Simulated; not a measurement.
# Ca_Al in AlN: formation energy and charge states

Ca on an Al site (Ca_Al) in AlN (P6₃mc), in a supercell of 72 atoms. The energies are r²SCAN results of an electronic-structure code. Formation energies are given with chemical potentials of the pure elements. For Al that is the Al-rich limit. Other conditions shift all charge states alike, by an amount that depends on the compounds of Ca too. The solid line is the lowest formation energy, dotted lines continue each charge state, and the slope is the charge.

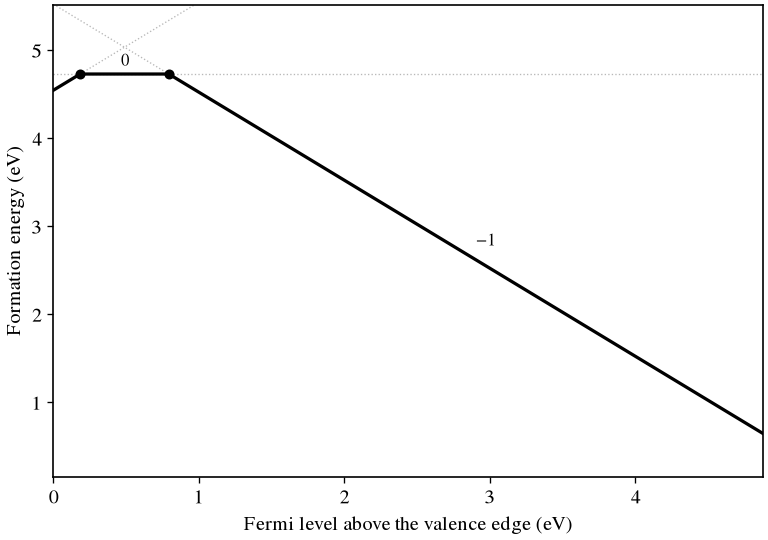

As the Fermi level rises through the gap, the lowest state goes +1 → 0 → −1. The transition levels are ε(+1/0) = 0.18 eV and ε(0/−1) = 0.79 eV above the valence edge. ε(+1/0) lies so close to a band edge that a cell of 72 atoms can't tell it from a shallow level.

```
charge state  formation energy at the valence edge (eV)  at the conduction edge (eV)
          +1                                       4.54                         9.42
           0                                       4.73                         4.73
          −1                                       5.52                         0.64
```

Charge states from +1 to −1 were run. Charged states carry corrections for the periodic images and the potential's zero, of up to 0.36 eV. The gap is 4.88 eV in r²SCAN, as a rule still less than the measured one. The chemical potential of Ca is that of the pure element; where a compound with the host's elements holds it more firmly, the true limit is lower, which raises all these energies alike and leaves the levels alone.

Values given without a source come from calculations.

Measured cost of this study's runs, whether or not they are used above, all on 4 threads of Intel Xeon Platinum 8259CL at 2.50GHz (Skylake/Cascade Lake), shared host:

| run | level | formula | atoms | charge | k-mesh | cutoff | runs | wall time |
| --- | --- | --- | --- | --- | --- | --- | --- | --- |
| relaxation of atoms | r2SCAN | CaAl35N36 | 72 | -1 | 1×1×1 | 500 eV | 1 | 2.3 min |
| relaxation of atoms | r2SCAN, spin-polarised | CaAl35N36 | 72 | 0 | 1×1×1 | 500 eV | 1 | 9.9 min |
| relaxation of atoms | r2SCAN | CaAl35N36 | 72 | +1 | 1×1×1 | 500 eV | 1 | 4.8 min |
| relaxation of atoms | r2SCAN, spin-polarised | CaAl35N36 | 72 | +1 | 1×1×1 | 500 eV | 1 | 7.9 min |
| relaxation of atoms and bands | r2SCAN | AlN | 8 | 0 | 3×3×1 | 500 eV | 1 | 11 s |
| SCF, from a saved state | r2SCAN | CaAl35N36 | 72 | -1 | 2×2×2 | 500 eV | 1 | 58 s |
| SCF, from a saved state | r2SCAN, spin-polarised | CaAl35N36 | 72 | 0 | 2×2×2 | 500 eV | 3 | 4 to 5.2 min each |
| SCF and fields at the nuclei, from a saved state | r2SCAN, spin-polarised | CaAl35N36 | 72 | 0 | 2×2×2 | 500 eV | 1 | 3.3 min |
| SCF, from a saved state | r2SCAN | CaAl35N36 | 72 | +1 | 2×2×2 | 500 eV | 1 | 1.7 min |
| SCF and fields at the nuclei, from a saved state | r2SCAN, spin-polarised | CaAl35N36 | 72 | +1 | 2×2×2 | 500 eV | 1 | 4.3 min |
| SCF and bands | r2SCAN | AlN | 8 | 0 | 6×6×2 | 500 eV | 1 | 9.9 s |
| place-levels (post-processing) | r2SCAN | CaAl35N36 | 72 | 0 | – | – | 1 | 0.89 s |

Each time is that of one step. Some steps read the files of earlier runs, which need not all be listed here.
